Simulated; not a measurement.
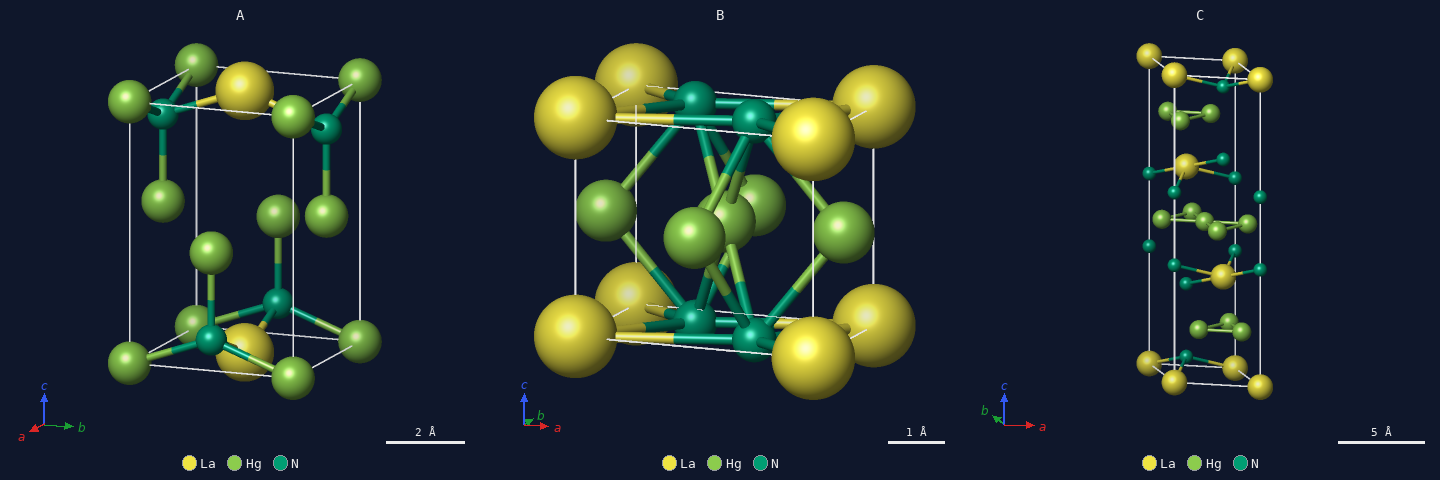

Three structures of LaHg$_{3}$N$_{2}$, each relaxed to rest (conventional cells in solid outline, small ones repeated, each panel with its own scale). Method: DFT PBE, scalar-relativistic, plane waves, PAW, without spin polarisation.

> Give the type and space group of each panel.

A: 6 atoms a cell on a primitive tetragonal lattice, P-4m2; B: CeCo₃B₂ type, P6/mmm; C: 18 atoms a cell on a rhombohedral (trigonal R) lattice, R-3m.

> Rank them by energy, lowest first.

A, then B (+667 meV/atom) and C (+1119 meV/atom), energies at zero smearing.

> Collect the results in a table.

| panel | structure | E − E(lowest) (meV/atom) | volume (Å³/atom) | gap (eV) |
| --- | --- | --- | --- | --- |
| A | P-4m2 | 0 | 24.1 | metal |
| B | P6/mmm | 667 | 18.9 | metal |
| C | R-3m | 1119 | 24.0 | metal |

Some of these may be structure types tried for this composition rather than known phases, and the most stable form need not be among them. Gaps are taken on the k-mesh or band path of each run.

Time and hardware: 3 timed runs behind this (PBE cell relaxation; inputs of 6 atoms) needed 2.4 to 19 min of wall time each, on one thread of Arm Neoverse V2. The hosts were shared, and the program was a development build.
